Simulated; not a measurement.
CH$_{10}$N$_{2}$Si: single-point calculation

CH$_{10}$N$_{2}$Si, computed with RKS PBE0-D4/def2-TZVPP.

The geometry is a transition state. The reaction was set up to form Si1–H8 and N2–H7 and to break Si1–N2 and H7–H8 (atoms counted from 1 in the order of the input); sticks are drawn by distance alone. The geometry comes from this level: PBE0-D4/def2-TZVP.

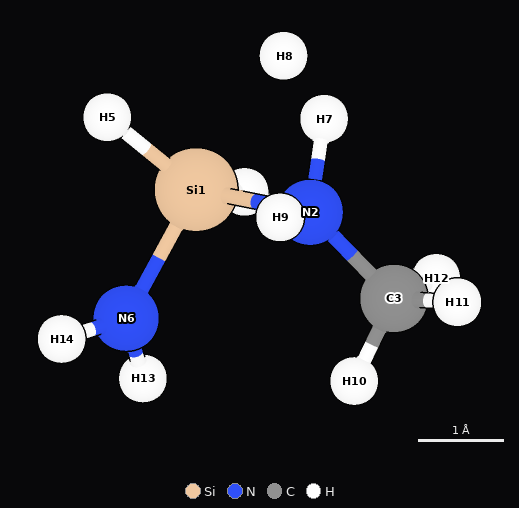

**Figure 1.** The input geometry (ball-and-stick view, seen at a tilt; atoms are numbered from 1 in the order of the input). Bond lengths as drawn: C–H 1.09 Å, C–N 1.46 Å, H–N 1.01 to 1.19 Å, H–Si 1.48 Å and N–Si 1.74 to 1.88 Å.

**Results in brief**

| quantity | value |
| --- | --- |
| outcome | converged |
| total energy | −12050.3516 eV |
| mean-field energy | −12050.1156 eV |
| dispersion energy | −0.2360 eV |
| SCF solution under orbital rotations | stable |
| HOMO | −5.78 eV |
| LUMO | 0.39 eV |
| hardware | 8 threads of Arm Neoverse V2, 23 GiB of memory available, shared host |
| wall time | 1.5 s (CPU time 10 s) |
| peak memory | 0.67 GiB |

**Input**
```yaml
crystal:
  periodic: [false, false, false]
  atoms:
    - {symbol: Si, position_ang: [0.272632, 0.387852, 1.060715]}
    - {symbol: N, position_ang: [0.607788, -0.601561, -0.504215]}
    - {symbol: C, position_ang: [-0.096274, -0.205387, -1.714761]}
    - {symbol: H, position_ang: [0.229878, 1.835368, 0.743409]}
    - {symbol: H, position_ang: [0.846378, -0.328506, 2.224982]}
    - {symbol: N, position_ang: [-1.426202, 0.135141, 1.346630]}
    - {symbol: H, position_ang: [1.652198, -0.104382, -0.232733]}
    - {symbol: H, position_ang: [2.105404, 0.602401, 0.586619]}
    - {symbol: H, position_ang: [0.574939, -1.602684, -0.348197]}
    - {symbol: H, position_ang: [-1.179571, -0.275977, -1.575236]}
    - {symbol: H, position_ang: [0.200452, -0.824058, -2.563309]}
    - {symbol: H, position_ang: [0.154780, 0.831448, -1.946341]}
    - {symbol: H, position_ang: [-2.135974, 0.778604, 1.042301]}
    - {symbol: H, position_ang: [-1.806230, -0.628360, 1.880235]}
basis:
  gaussian: {orbitals: def2-TZVPP}
hamiltonian: {xc: pbe0, dispersion: d4}
output: {orbitals: {seedname: orbitals}}
```

Command:
```bash
dft run in.yaml --threads 8 --pin off --events-out ev --progress --plain --max-ram 19148MiB
```

**Output**
```
Functional definition: PBE0
  name "PBE0"
  cite "Adamo & Barone, J. Chem. Phys. 110, 6158 (1999) doi:10.1063/1.478522"
  cite "Perdew, Burke & Ernzerhof, Phys. Rev. Lett. 77, 3865 (1996) doi:10.1103/PhysRevLett.77.3865"
  parent pbe
  parameter a = 0.25
  parameter kappa = 0.804
  parameter beta = 0.06672455060314922
  exchange = (1 - a)*pbe_x(kappa = kappa, mu = beta*pi^2/3) + a*exact_x
  correlation = pbe_c(beta = beta)
1371 factors; their error is unknown
mean field evaluation 1: about -12039.0051 eV, gradient 7.6e1 eV
mean field evaluation 2: about -12026.0127 eV, gradient 1.0e2 eV
mean field evaluation 4: about -12050.0651 eV, gradient 3.9e0 eV
mean field evaluation 8: about -12050.1006 eV, gradient 1.0e-1 eV
mean field evaluation 16: about -12050.1155 eV, gradient 5.1e-5 eV
mean field -12050.11554649 eV, -442.8335784718 hartree, gradient 5.1e-5 eV, S^2 0.000000; 0 other end points of the search recorded, 0 dependent functions left out
reference -12050.11558012 eV, -442.8335797078 hartree; 22, 22 occupied and 253, 253 virtual orbitals, 1371 factors
Total energy: -12050.35161743 eV, -442.8422539187 hartree
```

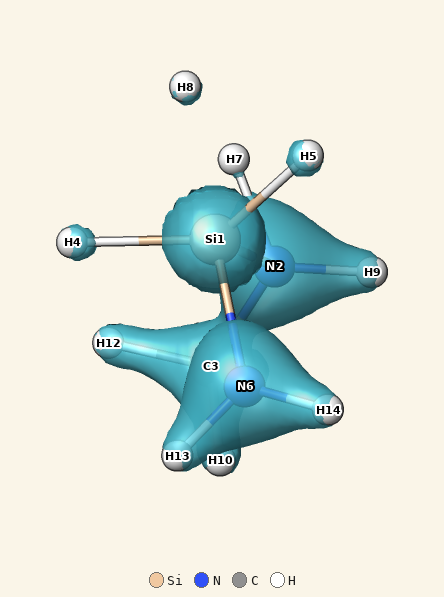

**Figure 2.** Isosurface of the total electron density at 1.5 e/Å³ (cyan), seen at an oblique angle. At this value the surface falls into seven separate pieces. It is pinched off along the Si···H (1.91 Å) and Si–N (1.74 Å) contacts. On the grid the lowest density along these lines, outside the cores, is 0.37 e/Å³ (Si···H, 1.91 Å), 1.8 e/Å³ (C–N, 1.46 Å), 0.89 e/Å³ (Si–N, 1.74 Å) and 2.3 e/Å³ (N–H, 1.01 Å).

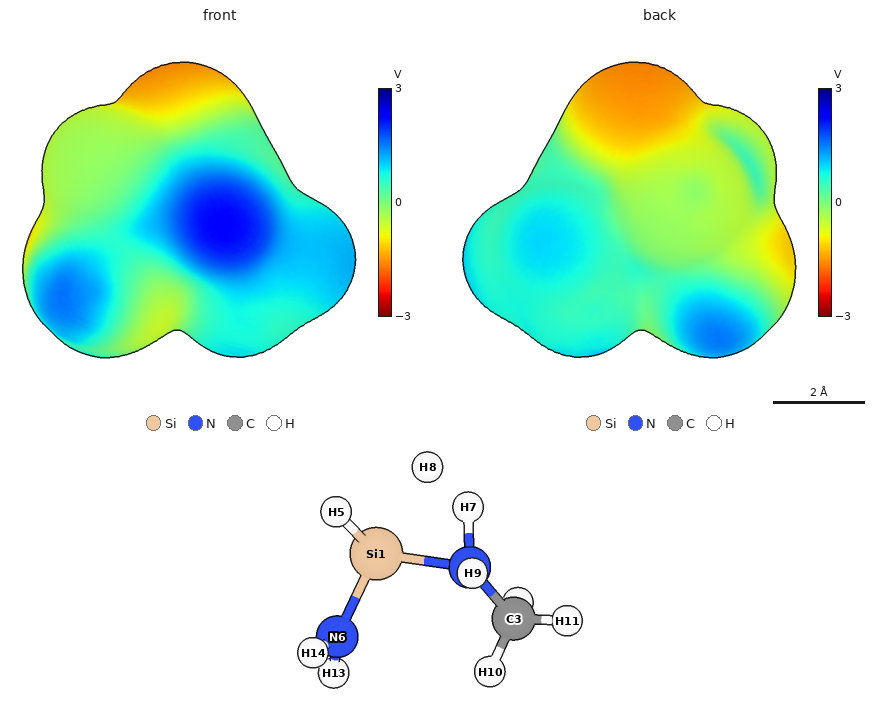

**Figure 3.** The electrostatic potential painted on the density surface at 0.002 e/bohr³, seen face on and from behind; the colour scale runs from red (negative) to blue (positive). The bare structure is drawn below in the same view.

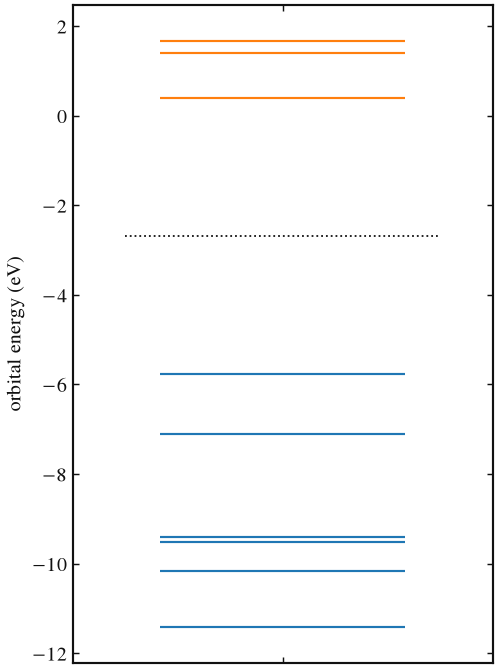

**Figure 4.** Orbital energies near the frontier; the dotted line parts filled from empty levels, and levels within 0.02 eV of each other stand side by side. Highest filled −5.78 eV, lowest empty 0.39 eV, 6.17 eV apart.
